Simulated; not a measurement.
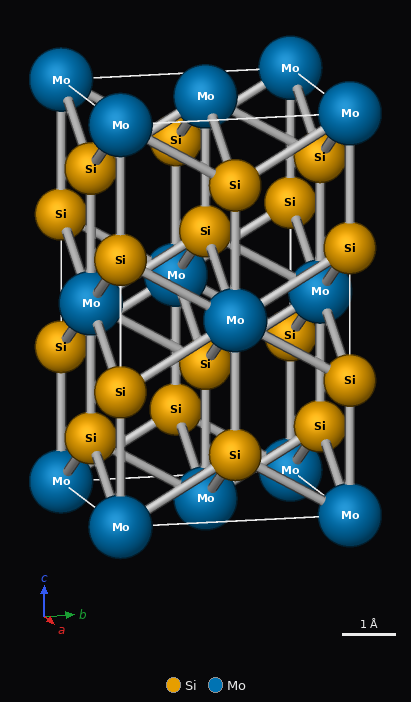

Fig. 1: The starting structure (ball-and-stick view of the cell of the calculation, seen slightly off an axis). An atom can appear more than once, as a periodic image.

**MoSi₂: geometry relaxation**

The run: geometry relaxation of MoSi₂ (I4/mmm, 12 atoms in the cell). Method and program: DFT PBE, scalar-relativistic, plane waves, PAW, no spin polarisation.

The structure derives from an entry of the Crystallography Open Database. It belongs to a series of runs on one base structure; here: 0 of 8 Si sites taken by Sn, cell and atoms relaxed.

### Output
```
Engine: dft, x86_64-unknown-linux-gnu
Pseudopotentials: kind: paw
Pseudopotential: Si, paw, valence charge 4, recommended cutoff 420 eV (normal), Si.paw
Pseudopotential: Mo, paw, valence charge 14, recommended cutoff 420 eV (normal), Mo.paw
Functional definition: PBE
  parameter kappa = 0.804
  parameter beta = 0.06672455060314922
  exchange = pbe_x(kappa = kappa, mu = beta*pi^2/3)
  correlation = pbe_c(beta = beta)
Crystal: 12 atoms, lattice volume = 162.942 Å³
Basis set: ecut = 420 eV, 3179 PW (Γ), exchange–correlation on 64×64×108 points (8 copies of the dense FFT grid, shifted against one another)
Bands: 56, of which v1, the nominal top of the filled ones, is band 44 counted from 1 (43 counted from 0)
Symmetry: 64 space group operations
Space group: I4/mmm (ITA 139), of the structure as read, at distance tolerance 5.5e-5 Å
k-points: 45 of 256
Non-local potential: Si, projectors of the file, l = 0: 2, l = 1: 2, l = 2: 2
Non-local potential: Mo, projectors of the file, l = 0: 3, l = 1: 2, l = 2: 2, l = 3: 1
PAW form: soft (Blöchl's): semilocal exchange-correlation on the pseudo side does not see the compensation charge
PAW one-centre angular grid: Si, 110 points (default); XC on 64 Gauss nodes
PAW one-centre angular grid: Mo, 590 points (default); XC on 64 Gauss nodes
Initial density: superposition of atomic densities (neutral atoms: chi_scale 0, normalization atom), corrected by the library's trained network
Initial wavefunctions: pseudopotential atomic-orbital guess
Functional: x = pbe(κ = 0.804, μ = 0.2195149727645171), c = pbe(β = 0.06672455060314922)
SCF iter   1: F=—  HF=-24916.510096 eV  |F-HF|=—  |Δ(HF+E_count)|=         —  Δρ=4.31e-3  dr2=2.61e-2  ethr=1.77e-3  ⟨swp⟩=7.2  Hψ=10420  notcnv=0  defer=1
preconditioner: auto → Kerker (q_TF=auto, 2.462 Å⁻¹)  [metal: Δε(μ)=0.001 eV  Ē_g=7.110 eV  σ=0.100 eV  W_gap=0.01  n_scr=38 (ndim 8)  ℏωp=21.8 eV  f_vac=0.000  D(μ)=1.53/eV (n_scr^D=2)]
SCF iter   2: F=—  HF=-24916.508134 eV  |F-HF|=—  |Δ(HF+E_count)|=   1.96e-3  Δρ=2.37e-3  dr2=9.91e-3  ethr=2.97e-5  ⟨swp⟩=1.6  Hψ=3033  notcnv=0  defer=2
SCF iter   3: F=—  HF=-24916.506568 eV  |F-HF|=—  |Δ(HF+E_count)|=   1.57e-3  Δρ=3.63e-4  dr2=2.53e-4  ethr=1.13e-5  ⟨swp⟩=2.0  Hψ=3349  notcnv=0  defer=2
SCF iter   4: F=—  HF=-24916.506524 eV  |F-HF|=—  |Δ(HF+E_count)|=   4.40e-5  Δρ=1.03e-4  dr2=2.16e-5  ethr=2.87e-7  ⟨swp⟩=2.1  Hψ=3549  notcnv=0  defer=2
SCF iter   5: F=—  HF=-24916.506512 eV  |F-HF|=—  |Δ(HF+E_count)|=   1.26e-5  Δρ=4.25e-5  dr2=4.13e-6  ethr=2.45e-8  ⟨swp⟩=2.4  Hψ=3528  notcnv=0  defer=2
SCF iter   6: F=—  HF=-24916.506510 eV  |F-HF|=—  |Δ(HF+E_count)|=   1.11e-6  Δρ=1.01e-5  dr2=2.97e-7  ethr=4.69e-9  ⟨swp⟩=2.0  Hψ=3324  notcnv=0  defer=2
SCF iter   7: F=-24916.506510 eV  HF=-24916.506510 eV  |F-HF|=1.34e-8  |Δ(HF+E_count)|=   7.10e-8  Δρ=2.34e-6  dr2=1.66e-8  ethr=1.14e-10  ⟨swp⟩=9.9  Hψ=10399  notcnv=0
SCF 1 converged in 7 iterations: F = -24916.506510 eV  dr2 = 1.66e-8
  greatest PAW one-centre occupation: 0.998 electrons in one spin orbital (limit 2), on the Mo atom at site 11 (counted from 0), in its partial waves of l = 0
relax step   1: F+E_penalty+E_count = -24916.50651033 eV  Δ(F+E_penalty+E_count) = +0.000e0 eV  max|allowed force component| = 1.416e-3 eV/Å  Δτ_max = 0.0000 Å  P = +0.006 GPa  Ω = 162.942 Å³  (7 SCF iters, dr2 threshold 1.00e-7 eV, accepted)
Initial density: handed on by an earlier stage of this run
Initial wavefunctions: pseudopotential atomic-orbital guess (no wavefunctions were taken with the density)
iter 1 solved again at ethr=1.86e-7 eV; its pass at ethr=3.10e-3 eV (dr2=1.64e-4 eV) is discarded
SCF iter   1: F=—  HF=-24916.506519 eV  |F-HF|=—  |Δ(HF+E_count)|=         —  Δρ=3.97e-6  dr2=2.47e-8  ethr=1.86e-7  ⟨swp⟩=3.2  Hψ=16591  notcnv=0
eigensolver tolerance schedule: the retry pair's looser diagonalisation over-reported the residual by 6641.89 of it (diagonalisation noise at 0.66 of the residual, at the tolerance the schedule requests for it); recorded, not acted on — ethr = c·dr2/N_el stays at c = 1.0e-1
preconditioner: auto → Kerker (q_TF=auto, 2.462 Å⁻¹)  [metal: Δε(μ)=0.028 eV  Ē_g=7.103 eV  σ=0.100 eV  W_gap=0.16  n_scr=38 (ndim 8)  ℏωp=21.8 eV  f_vac=0.000  D(μ)=1.50/eV (n_scr^D=2)]
SCF iter   2: F=—  HF=-24916.506510 eV  |F-HF|=—  |Δ(HF+E_count)|=   8.18e-6  Δρ=1.70e-6  dr2=5.38e-9  ethr=2.80e-11  ⟨swp⟩=3.0  Hψ=5545  notcnv=0
SCF iter   3: F=—  HF=-24916.506510 eV  |F-HF|=—  |Δ(HF+E_count)|=  2.98e-10  Δρ=9.24e-7  dr2=1.66e-9  ethr=6.12e-12  ⟨swp⟩=1.1  Hψ=2533  notcnv=0
iter 4 did not close the SCF: its close was put off for the readings that it lacked (scf_convergence_deferred on its scf_iter line)
SCF iter   4: F=-24916.506510 eV  HF=-24916.506510 eV  |F-HF|=1.09e-11  |Δ(HF+E_count)|=  1.82e-10  Δρ=1.11e-7  dr2=2.05e-11  ethr=1.89e-12  ⟨swp⟩=2.2  Hψ=3488  notcnv=0
iter 5 did not close the SCF: its close was put off for the readings that it lacked (scf_convergence_deferred on its scf_iter line)
SCF iter   5: F=-24916.506510 eV  HF=-24916.506510 eV  |F-HF|=3.64e-12  |Δ(HF+E_count)|=    0.00e0  Δρ=1.43e-8  dr2=2.80e-13  ethr=1.00e-12  ⟨swp⟩=1.0  Hψ=2520  notcnv=0
iter 6 did not close the SCF: its close was put off for the readings that it lacked (scf_convergence_deferred on its scf_iter line)
SCF iter   6: F=-24916.506510 eV  HF=-24916.506510 eV  |F-HF|=3.64e-12  |Δ(HF+E_count)|=  3.64e-12  Δρ=5.27e-9  dr2=4.42e-14  ethr=1.00e-12  ⟨swp⟩=1.0  Hψ=2520  notcnv=0
iter 7 did not close the SCF: its close was put off for the readings that it lacked (scf_convergence_deferred on its scf_iter line)
SCF iter   7: F=-24916.506510 eV  HF=-24916.506510 eV  |F-HF|=7.28e-12  |Δ(HF+E_count)|=  3.64e-12  Δρ=2.14e-9  dr2=5.84e-15  ethr=1.00e-12  ⟨swp⟩=1.0  Hψ=2520  notcnv=0
SCF iter   8: F=-24916.506510 eV  HF=-24916.506510 eV  |F-HF|=0.00e0  |Δ(HF+E_count)|=  3.64e-12  Δρ=1.17e-9  dr2=1.29e-15  ethr=1.00e-12  ⟨swp⟩=2.3  Hψ=5788  notcnv=0
SCF 2 converged in 8 iterations: F = -24916.506510 eV  dr2 = 1.29e-15
relax step   2: F+E_penalty+E_count = -24916.50651034 eV  Δ(F+E_penalty+E_count) = -9.899e-9 eV  max|allowed force component| = 1.442e-3 eV/Å  Δτ_max = 0.0000 Å  P = +0.006 GPa  Ω = 162.942 Å³  stress off target by 2.17e-2 GPa  SCF on the basis re-selected at this cell (its energy is not comparable with the rows above)  (8 SCF iters)
```

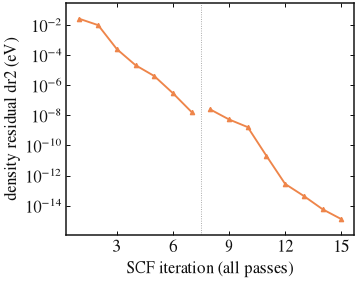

Fig. 2: Convergence of the self-consistent field: density residual dr2 against the SCF iteration. The dotted lines part the SCF passes of the relaxation: geometry steps, rejected trials and re-solves on a re-selected basis. The passes take 7 and 8 iterations.

```
basis re-selected at this cell: Δ(F+E_penalty+E_count) = -9.899e-9 eV, ΔP = -0.000 GPa vs the last step (what re-selecting the basis moved, of the pressure what is left beyond the Pulay correction that the steps carried, after the strain that the cell walked since its last selection, with what the two solves' SCF thresholds leave and, on support functions, any second-order correction that the steps lacked; it is no measure of the basis error at this ecutwfc). This SCF's stress stands 2.17e-2 GPa from its target on what of the cell is left free (relax.cell.stress_tol is 1.50e-1 GPa) and its largest allowed force component is 1.44e-3 eV/Å (relax.f_tol is 1.50e-2 eV/Å): within both
SCF converged after 8 iterations
Free energy (F): -24916.506510 eV
Harris-Foulkes:  -24916.506510 eV  (|F-HF|=0.00e0)
Internal energy: -24916.499031 eV  (E = F + TS)
E sigma→0 (E₀):  -24916.502771 eV
Entropy (-TS):   -0.007479 eV (-0.623 meV/atom)
Fermi energy:    15.680910 eV
--- Per-component energies (eV) ---
  E_band       = -204.526695
  E_kinetic    = 2120.858960
  E_local      = -4632.163367  (includes V_loc(G=0)·N_el)
  E_nonlocal   = 770.081085
  E_hartree    = 1722.688954
  E_xc         = -1192.317388
  E_vxc        = -1313.200429  (∫ρ·V_xc dr)
  E_paw        = -16906.848646  (= ΣΔE_a)
  E_vpaw       = -595.481012  (= ΣTr[D̂ρ^β])
  E_aug_tail   = 0.000161  (compensation charges beyond the density's cutoff)
  E_ewald      = -6798.798790
  E_smearing   = -0.007479  (= −TS)
  E_closure    = -0.000000  (closes the sum)
  Σ components = -24916.506510   (vs F -24916.506510, Δ=0.00e0)
--- Forces (eV/Å), atoms counted from 1 ---
  atom   1  Si    -0.00000000     0.00000000     0.00144198
  atom   2  Si     0.00000000     0.00000000     0.00144198
  atom   3  Si    -0.00000000     0.00000000     0.00144198
  atom   4  Si     0.00000000    -0.00000000     0.00144198
  atom   5  Si     0.00000000     0.00000000    -0.00144198
  atom   6  Si     0.00000000     0.00000000    -0.00144198
  atom   7  Si     0.00000000    -0.00000000    -0.00144198
  atom   8  Si     0.00000000     0.00000000    -0.00144198
  atom   9  Mo    -0.00000000     0.00000000     0.00000000
  atom  10  Mo    -0.00000000     0.00000000    -0.00000000
  atom  11  Mo    -0.00000000     0.00000000     0.00000000
  atom  12  Mo    -0.00000000     0.00000000     0.00000000
  max |Σ_I F_I| component: 1.30e-18 eV/Å
--- Stress (GPa, compression-positive) ---
        0.020277       0.000000      -0.000000
        0.000000       0.020277      -0.000000
       -0.000000      -0.000000      -0.021665
  P = ⅓ Tr σ = 0.0063 GPa (0.063 kbar)
--- Band table (eV; the first three rows and the last of 45) ---
  k-point 0: bands = ["-44.9902", "-44.9897", "-44.9566", "-44.9566", "-19.2668", "-19.2668", "-19.2634", "-19.2634", "-19.1545", "-19.1319", "-19.0870", "-19.0870", "-19.0620", "-19.0620", "-19.0604", "-19.0604", "2.4218", "4.2945", "5.7114", "6.6597", "6.6597", "9.1638", "9.1638", "9.4374", "10.1582", "10.1582", "10.5408", "10.5408", "11.3581", "11.3581", "12.2885", "12.3203", "12.7469", "12.7469", "12.7545", "13.1596", "13.1596", "13.5934", "14.5240", "14.5240", "15.1752", "15.1752", "15.2603", "15.2603", "16.1007", "16.2314", "18.0048", "18.0048", "18.4129", "18.4129", "18.8174", "18.8425", "18.8425", "18.9883", "19.0497", "19.0497"]
  k-point 1: bands = ["-44.9902", "-44.9898", "-44.9566", "-44.9566", "-19.2663", "-19.2663", "-19.2639", "-19.2639", "-19.1512", "-19.1352", "-19.0870", "-19.0870", "-19.0617", "-19.0617", "-19.0606", "-19.0606", "2.5858", "3.7637", "6.4071", "6.7036", "6.7036", "8.7890", "9.2721", "9.2721", "9.9365", "9.9365", "9.9535", "9.9535", "12.2578", "12.2578", "12.3486", "12.6766", "12.9127", "13.0486", "13.0486", "13.2954", "13.2954", "13.6847", "14.2778", "14.2778", "14.3473", "14.3473", "16.1193", "16.2117", "16.2615", "16.2615", "16.9955", "16.9955", "17.9459", "18.0048", "18.0048", "18.5419", "18.5419", "18.7705", "19.2501", "19.2501"]
  k-point 2: bands = ["-44.9900", "-44.9900", "-44.9566", "-44.9566", "-19.2651", "-19.2651", "-19.2651", "-19.2651", "-19.1432", "-19.1432", "-19.0870", "-19.0870", "-19.0612", "-19.0612", "-19.0612", "-19.0612", "3.0589", "3.0589", "6.7512", "6.7512", "7.5953", "7.5953", "9.5705", "9.5705", "9.5705", "9.5705", "9.5999", "9.5999", "12.5039", "12.5039", "13.0360", "13.0360", "13.6350", "13.6350", "13.6860", "13.6860", "13.6860", "13.6860", "13.6971", "13.6971", "13.6971", "13.6971", "16.0165", "16.0165", "16.1649", "16.1649", "17.4089", "17.4089", "17.4089", "17.4089", "17.6595", "17.6595", "18.0048", "18.0048", "19.7317", "19.7317"]
  k-point 44: bands = ["-44.9730", "-44.9730", "-44.9730", "-44.9730", "-19.3026", "-19.3026", "-19.3026", "-19.3026", "-19.1131", "-19.1131", "-19.1131", "-19.1131", "-19.0375", "-19.0375", "-19.0375", "-19.0375", "6.2645", "6.2645", "6.2645", "6.2645", "6.2770", "6.2770", "6.2770", "6.2770", "10.8504", "10.8504", "10.8504", "10.8504", "11.2874", "11.2874", "11.2874", "11.2874", "13.1986", "13.1986", "13.1986", "13.1986", "13.2195", "13.2195", "13.2195", "13.2195", "15.2517", "15.2517", "15.2517", "15.2517", "17.9540", "17.9540", "17.9540", "17.9540", "18.8199", "18.8199", "18.8199", "18.8199", "19.7094", "19.7094", "19.7094", "19.7094"]
--- Relaxed structure (1 steps of the walk, 1 accepted, 1 SCFs on fresh bases) ---
  F+E_penalty+E_count = -24916.50651034 eV   max|allowed force component| = 1.442e-3 eV/Å   (the final SCF, on the basis selected at the relaxed cell)
  cell:  # Å, volume = 162.9417 Å³
    - [3.2168473663, -3.2168473663, 0.0]
    - [-3.2168473663, -3.2168473663, 0.0]
    - [0.0, 0.0, -7.8730200132]
  atoms:
    - { symbol: Si, position: [0.0, 0.49999999999999994, 0.1649008605] }
    - { symbol: Si, position: [0.49999999999999994, 0.49999999999999994, 0.6649008605] }
    - { symbol: Si, position: [0.5, 1.0, 0.1649008605] }
    - { symbol: Si, position: [0.0, 0.9999999999999999, 0.6649008605] }
    - { symbol: Si, position: [0.0, 0.49999999999999994, 0.8350991395000001] }
    - { symbol: Si, position: [0.49999999999999994, 0.49999999999999994, 0.3350991395] }
    - { symbol: Si, position: [0.5, 1.0, 0.8350991395000001] }
    - { symbol: Si, position: [0.0, 0.9999999999999999, 0.3350991395] }
    - { symbol: Mo, position: [0.0, -0.0, 0.0] }
    - { symbol: Mo, position: [0.49999999999999994, 0.0, 0.5] }
    - { symbol: Mo, position: [0.49999999999999994, 0.49999999999999994, 0.0] }
    - { symbol: Mo, position: [0.0, 0.49999999999999994, 0.5] }
```

### Trajectory as extended XYZ (Å, eV, eV/Å), 2 frames, from step=1 to step=2
```
12
Lattice="3.2168 -3.2168 0.0000 -3.2168 -3.2168 0.0000 0.0000 0.0000 -7.8730" Properties=species:S:1:pos:R:3:forces:R:3 step=1 energy=-24916.50651 pressure_GPa=0.01
Si   -1.6084   -1.6084   -1.2983    0.0000   0.0000   0.0014
Si    0.0000   -3.2168   -5.2348    0.0000   0.0000   0.0014
Si   -1.6084   -4.8253   -1.2983    0.0000   0.0000   0.0014
Si   -3.2168   -3.2168   -5.2348    0.0000   0.0000   0.0014
Si   -1.6084   -1.6084   -6.5748    0.0000   0.0000  -0.0014
Si    0.0000   -3.2168   -2.6382    0.0000   0.0000  -0.0014
Si   -1.6084   -4.8253   -6.5748    0.0000   0.0000  -0.0014
Si   -3.2168   -3.2168   -2.6382    0.0000   0.0000  -0.0014
Mo    0.0000    0.0000    0.0000    0.0000   0.0000   0.0000
Mo    1.6084   -1.6084   -3.9365    0.0000   0.0000   0.0000
Mo    0.0000   -3.2168    0.0000    0.0000   0.0000   0.0000
Mo   -1.6084   -1.6084   -3.9365    0.0000   0.0000   0.0000
12
Lattice="3.2168 -3.2168 0.0000 -3.2168 -3.2168 0.0000 0.0000 0.0000 -7.8730" Properties=species:S:1:pos:R:3:forces:R:3 step=2 energy=-24916.50651 pressure_GPa=0.01
Si   -1.6084   -1.6084   -1.2983    0.0000   0.0000   0.0014
Si    0.0000   -3.2168   -5.2348    0.0000   0.0000   0.0014
Si   -1.6084   -4.8253   -1.2983    0.0000   0.0000   0.0014
Si   -3.2168   -3.2168   -5.2348    0.0000   0.0000   0.0014
Si   -1.6084   -1.6084   -6.5748    0.0000   0.0000  -0.0014
Si    0.0000   -3.2168   -2.6382    0.0000   0.0000  -0.0014
Si   -1.6084   -4.8253   -6.5748    0.0000   0.0000  -0.0014
Si   -3.2168   -3.2168   -2.6382    0.0000   0.0000  -0.0014
Mo    0.0000    0.0000    0.0000    0.0000   0.0000   0.0000
Mo    1.6084   -1.6084   -3.9365    0.0000   0.0000   0.0000
Mo    0.0000   -3.2168    0.0000    0.0000   0.0000   0.0000
Mo   -1.6084   -1.6084   -3.9365    0.0000   0.0000   0.0000
```

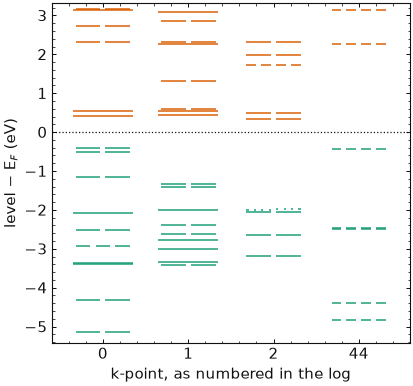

Fig. 3: Kohn–Sham levels near the Fermi level (dotted) at the few k-points that the log prints; levels within 0.02 eV of each other stand side by side. The system is metallic on the full mesh.

This output came from the following input.

### Input
```yaml
crystal:
  lattice:
    - [3.2168473663, -3.2168473663, 0.0]
    - [-3.2168473663, -3.2168473663, 0.0]
    - [0.0, 0.0, -7.8730200132]
  atoms:
    - { symbol: Si, position: [0.0, 0.5, 0.1649008605] }
    - { symbol: Si, position: [0.5, 0.5, 0.6649008605] }
    - { symbol: Si, position: [0.5, 1.0, 0.1649008605] }
    - { symbol: Si, position: [0.0, 1.0, 0.6649008605] }
    - { symbol: Si, position: [0.0, 0.5, 0.8350991395] }
    - { symbol: Si, position: [0.5, 0.5, 0.3350991395] }
    - { symbol: Si, position: [0.5, 1.0, 0.8350991395] }
    - { symbol: Si, position: [0.0, 1.0, 0.3350991395] }
    - { symbol: Mo, position: [0.0, 0.0, 0.0] }
    - { symbol: Mo, position: [0.5, 0.0, 0.5] }
    - { symbol: Mo, position: [0.5, 0.5, 0.0] }
    - { symbol: Mo, position: [0.0, 0.5, 0.5] }
basis:
  ecutwfc: 420
kpoints:
  mp_grid: { grid: [8, 8, 4] }
hamiltonian:
  xc: pbe
scf:
  occupations: { method: gaussian, width: 0.1 }
output:
  forces: true
  stress: true
  eigenvalues: true
relax:
  adjacent_minimum: "off"
  f_tol: 0.015
  max_steps: 60
  cell: { stress_tol: 0.15 }
```

Launch command:
```bash
dft run input.yaml --threads 2 --pin off --max-ram 5120MiB --backend cpu --events-out ev --progress --plain --runs-dir out
```

### Key numbers

```csv
quantity,value
outcome,converged
space group (tolerance 0.01 Å),I4/mmm (139)
electrons treated,88
free energy,−24916.5065 eV
Fermi energy,15.681 eV
gap on the k-point mesh,none (metallic)
pressure,0.01 GPa
final volume,162.94 Å³
largest force (length of the vector) at the end,0.001 eV/Å
final cell,"a = 4.549 Å, b = 4.549 Å, c = 7.873 Å, α = 90.00°, β = 90.00°, γ = 90.00°"
hardware,"2 threads of Oxide Virtual Turin-like (Zen 5), 32 GiB of memory available, shared host"
wall time,25 s (CPU time 46 s)
peak memory,0.67 GiB
```
